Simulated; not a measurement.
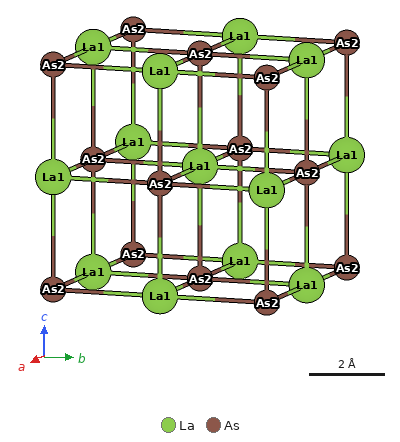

Figure 1. The structure (ball-and-stick view of the cell 4 times as large as that of the calculation, set on its symmetry axes, seen slightly off an axis; atoms are numbered from 1 in the order of the input). Near neighbours in the crystal (not all of them lie inside the picture): La has 6 As at 3.08 Å; As has 6 La at 3.08 Å.

LaAs: field-gradient calculation

System: LaAs (Fm-3m, 2 atoms in the cell).
Method: DFT, PBEsol, all-electron PAW with datasets made for the crystal, scalar-relativistic, no spin polarisation.

The structure derives from an entry of the Crystallography Open Database. It belongs to a series of runs on one base structure; here: volume scaled by 1, crystal datasets. Figures and captions count atoms from 1; the log counts them from 0 in places.

Output
```
hamiltonian.pseudopotentials.datasets: crystal makes datasets for this crystal and solves the spheres of its atoms anew in each pass: cutoff 300.0 eV, the density's 1200.0 eV; recipe 5d71dacd983e.33, for an error of 0.50 meV an atom under PBE, 1.0 meV for the cell; an energy difference from a run of another recipe may be off by several times the error for the cell, under r2SCAN by more, where some 0.1 meV an atom stays at smaller errors; As in spheres of 1.376 Å, 15 of its electrons in bands; La in spheres of 1.376 Å, 11 of its electrons in bands
La: output.efg is read without spin–orbit coupling, which moves field gradients at and beside such atoms by some per cent and up to a factor of two; PAW files take it under magnetization.noncollinear and magnetization.spin_orbit
Engine: dft, aarch64-unknown-linux-gnu
Pseudopotentials: kind: all_electron
Pseudopotential: La, paw, valence charge 11, recommended cutoff 300 eV (normal), crystal/all_electron/pbesol/scalar/gaussian/La, Koelling and Harmon's equation, gaussian nucleus
Pseudopotential: As, paw, valence charge 15, recommended cutoff 300 eV (normal), crystal/all_electron/pbesol/scalar/gaussian/As, Koelling and Harmon's equation, gaussian nucleus
Functional definition: PBEsol
  exchange = pbesol_x
  correlation = pbesol_c
Crystal: 2 atoms, lattice volume = 58.180 Å³
Basis set: ecut = 300 eV, 701 PW (Γ), exchange–correlation on 50×50×50 points (8 copies of the dense FFT grid, shifted against one another)
Bands: 17, of which v1, the nominal top of the filled ones, is band 13 counted from 1 (12 counted from 0)
Symmetry: 48 space group operations
Space group: Fm-3m (ITA 225), of the structure as read, at distance tolerance 3.9e-5 Å
k-points: 47 of 1000
Non-local potential: La, projectors of the file, l = 0: 2, l = 1: 2, l = 2: 1, l = 3: 2
Non-local potential: As, projectors of the file, l = 0: 1, l = 1: 1, l = 2: 3
PAW form: soft (Blöchl's): semilocal exchange-correlation on the pseudo side does not see the compensation charge
PAW one-centre angular grid: La, 590 points (default); XC on its mesh's 1849 points in the sphere
PAW one-centre angular grid: As, 590 points (default); XC on its mesh's 1909 points in the sphere
Initial density: superposition of atomic densities (neutral atoms: chi_scale 0, normalization atom)
Initial wavefunctions: pseudopotential atomic-orbital guess
Functional: x = pbesol(κ = 0.804, μ = 0.12345679012345678), c = pbesol(β = 0.046)
iter 1 solved again at ethr=3.88e-3 eV; its pass at ethr=1.00e-1 eV (dr2=1.01e0 eV) is discarded
SCF iter   1: F=—  HF=-292503.472849 eV  |F-HF|=—  |Δ(HF+E_count)|=         —  Δρ=2.61e-2  dr2=8.67e-1  ethr=3.88e-3  ⟨swp⟩=6.9  Hψ=4831  notcnv=2
preconditioner: auto → none  [insulator: Δε(μ)=0.149 eV  Ē_g=11.168 eV  σ=0.050 eV  W_gap=0.63  n_scr=14 (ndim 8)  ℏωp=18.2 eV  f_vac=0.000  D(μ)=0.05/eV (n_scr^D=0)  ε∞_Penn≈3.7]
SCF iter   2: F=—  HF=-292503.327555 eV  |F-HF|=—  |Δ(HF+E_count)|=   1.45e-1  Δρ=1.21e-2  dr2=1.25e-1  ethr=3.33e-3  ⟨swp⟩=4.9  Hψ=2252  notcnv=0  defer=3
SCF iter   3: F=—  HF=-292503.303367 eV  |F-HF|=—  |Δ(HF+E_count)|=   2.42e-2  Δρ=4.98e-3  dr2=2.08e-2  ethr=4.80e-4  ⟨swp⟩=5.8  Hψ=2737  notcnv=0  defer=19
SCF iter   4: F=—  HF=-292503.305545 eV  |F-HF|=—  |Δ(HF+E_count)|=   2.18e-3  Δρ=2.32e-3  dr2=5.54e-3  ethr=8.00e-5  ⟨swp⟩=4.5  Hψ=1859  notcnv=0  defer=27
iter 5 solved again at ethr=6.30e-7 eV; its pass at ethr=2.13e-5 eV (dr2=1.64e-4 eV) is discarded
SCF iter   5: F=—  HF=-292503.307825 eV  |F-HF|=—  |Δ(HF+E_count)|=   2.28e-3  Δρ=4.77e-4  dr2=1.54e-4  ethr=6.30e-7  ⟨swp⟩=2.2  Hψ=5736  notcnv=0  defer=5
SCF iter   6: F=—  HF=-292503.307988 eV  |F-HF|=—  |Δ(HF+E_count)|=   1.63e-4  Δρ=1.48e-4  dr2=1.27e-5  ethr=5.94e-7  ⟨swp⟩=3.1  Hψ=1539  notcnv=0  defer=4
SCF iter   7: F=—  HF=-292503.308032 eV  |F-HF|=—  |Δ(HF+E_count)|=   4.39e-5  Δρ=3.10e-5  dr2=6.85e-7  ethr=4.89e-8  ⟨swp⟩=4.0  Hψ=1728  notcnv=0  defer=3
SCF iter   8: F=—  HF=-292503.308034 eV  |F-HF|=—  |Δ(HF+E_count)|=   1.95e-6  Δρ=6.72e-6  dr2=2.12e-8  ethr=2.63e-9  ⟨swp⟩=4.4  Hψ=2525  notcnv=0  defer=3
SCF iter   9: F=-292503.308034 eV  HF=-292503.308034 eV  |F-HF|=1.70e-8  |Δ(HF+E_count)|=   1.40e-9  Δρ=4.31e-6  dr2=1.78e-8  ethr=8.14e-11  ⟨swp⟩=4.9  Hψ=2341  notcnv=0  defer=3
SCF 1 converged in 9 iterations: F = -292503.308034 eV  dr2 = 1.78e-8
  Residual-converged pass: ⟨swp⟩=4.8  Hψ=2335  notcnv=0  max |occ|·‖R‖ = 5.1e-6 eV (tolerance 5.3e-6 eV)  dr2=1.86e-8  dr2_onsite=1.58e-8  max |Δocc| = 5.9e-11
  greatest PAW one-centre occupation: 0.999 electrons in one spin orbital (limit 2), on the As atom at site 1 (counted from 0), in its partial waves of l = 2
```

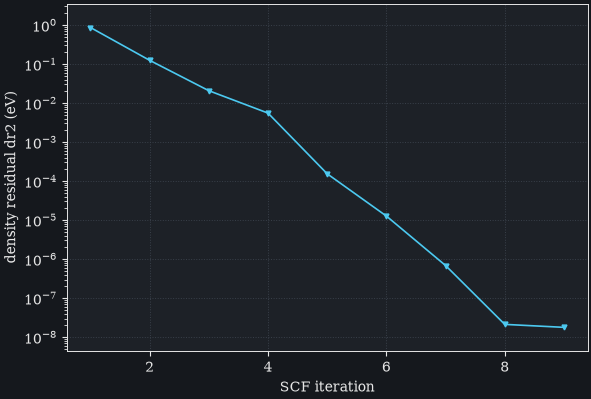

Figure 2. Convergence of the self-consistent field: density residual dr2 against the SCF iteration. The residual falls at every step.

```
SCF converged after 9 iterations
Free energy (F): -292503.308034 eV
Harris-Foulkes:  -292503.308034 eV  (|F-HF|=1.70e-8)
Internal energy: -292503.306270 eV  (E = F + TS)
E sigma→0 (E₀):  -292503.307152 eV
Entropy (-TS):   -0.001763 eV (-0.882 meV/atom)
Past the cutoff: the bands carry plane waves up to 1.75 times it, of which those up to 1.5 times it add -0.000365 eV an atom, each by itself; the spheres take 0.000243 eV an atom off the energy for waves past 1.75 times it
By the cutoff:   a pressure is off by up to 0.006 GPa (1.2 times the spheres' own share and the shells' term, over an atom's volume, and 0.004 GPa: a bound that held against runs at twice the plane waves)
Past the cutoffs: a stress includes 0.0015 GPa for waves and charges beyond them, in addition to the slope of what the spheres take
In the spheres:  the bands' charges fall short by 4.5e-6 e at most (sound up to 1e-3)
Fermi energy:    11.982111 eV
--- Per-component energies (eV) ---
  E_band       = -213.410870
  E_kinetic    = 339.920889
  E_local      = -1668.516984  (includes V_loc(G=0)·N_el)
  E_nonlocal   = -1202.077079
  E_hartree    = 827.984242
  E_xc         = -210.406963
  E_vxc        = -269.946341  (∫ρ·V_xc dr)
  E_paw        = -295639.293711  (= ΣΔE_a)
  E_vpaw       = -6395.624816  (= ΣTr[D̂ρ^β])
  E_ewald      = -2277.787155
  E_smearing   = -0.001763  (= −TS)
  E_closure    = 7326.870490  (closes the sum)
  Σ components = -292503.308034   (vs F -292503.308034, Δ=0.00e0)
  The terms above E_closure are by the made datasets' own strengths, without shells solved beside the bands.
--- Forces (eV/Å), atoms counted from 1 ---
  atom   1  La     0.00000000     0.00000000     0.00000000
  atom   2  As    -0.00000000    -0.00000000    -0.00000000
  max |Σ_I F_I| component: 1.13e-29 eV/Å
--- Stress (GPa, compression-positive) ---
       -1.342784       0.000000      -0.000000
       -0.000000      -1.342784       0.000000
        0.000000      -0.000000      -1.342784
  P = ⅓ Tr σ = -1.3428 GPa (-13.428 kbar)
--- PAW observables at the nuclei: V_zz in 10²¹ V/m², potentials from the cell's mean, atoms counted from 1 ---
  atom   1  La V_zz =    +0.000000   η = 0.0000   by run symmetry: forbidden
            electrostatic potential = -9872.840185 V   contact ρ = 2243570.459033 e/Å³
  atom   2  As V_zz =    +0.000000   η = 0.0000   by run symmetry: forbidden
            electrostatic potential = -4516.587919 V   contact ρ = 235120.069711 e/Å³
--- Band table (eV; the first three rows and the last of 47) ---
  k-point 0: bands = ["-22.0116", "-22.0116", "-22.0000", "-22.0000", "-22.0000", "-20.0085", "-3.5513", "-3.5513", "-3.5513", "2.1095", "12.1068", "12.1068", "12.1068", "13.6216", "13.6216"]
  k-point 1: bands = ["-22.0116", "-22.0116", "-22.0000", "-22.0000", "-22.0000", "-20.0049", "-3.6176", "-3.5546", "-3.5546", "2.2327", "11.5722", "11.7989", "11.7989", "13.6154", "13.7520"]
  k-point 2: bands = ["-22.0117", "-22.0117", "-22.0000", "-21.9999", "-21.9999", "-19.9953", "-3.7818", "-3.5630", "-3.5630", "2.5551", "10.5899", "11.2284", "11.2284", "13.6450", "14.0472"]
  k-point 46: bands = ["-22.0155", "-22.0116", "-21.9999", "-21.9997", "-21.9994", "-19.9531", "-3.8862", "-3.8076", "-3.7653", "2.7977", "10.3758", "10.8222", "10.9112", "13.6362", "14.3115"]
```

This output came from the following input.

Input
```yaml
crystal:
  lattice:
    - [0.0, 3.0755, 3.0755]
    - [3.0755, 0.0, 3.0755]
    - [3.0755, 3.0755, 0.0]
  atoms:
    - { symbol: La, position: [0.5, 0.5, 0.5] }
    - { symbol: As, position: [0.0, 0.0, 0.0] }
kpoints:
  mp_grid: { grid: [10, 10, 10] }
scf:
  occupations: { method: fermi_dirac, width: 0.05 }
hamiltonian:
  xc: pbesol
  pseudopotentials: { kind: all_electron, datasets: crystal }
output:
  forces: true
  stress: true
  eigenvalues: true
  efg: { contact_densities: true }
```

Command:
```bash
dft run input.yaml --threads 1 --pin off --max-ram 2048MiB --backend cpu --events-out ev --progress --plain --runs-dir out
```

Key numbers

- outcome: converged
- space group (tolerance 0.01 Å): Fm-3m (225)
- electrons in bands (core shells apart): 26
- free energy: −292503.3080 eV
- Fermi energy: 11.982 eV
- pressure: −1.34 GPa
- field gradient V_zz (10²¹ V/m²): zero at all sites
- largest force (length of the vector): under 0.001 eV/Å
- hardware: 1 thread of Arm Neoverse V1, 24 GiB of memory available, shared host
- wall time: 14 s
- peak memory: 0.54 GiB

Remarks

The program warns: the field gradients leave out spin–orbit coupling.
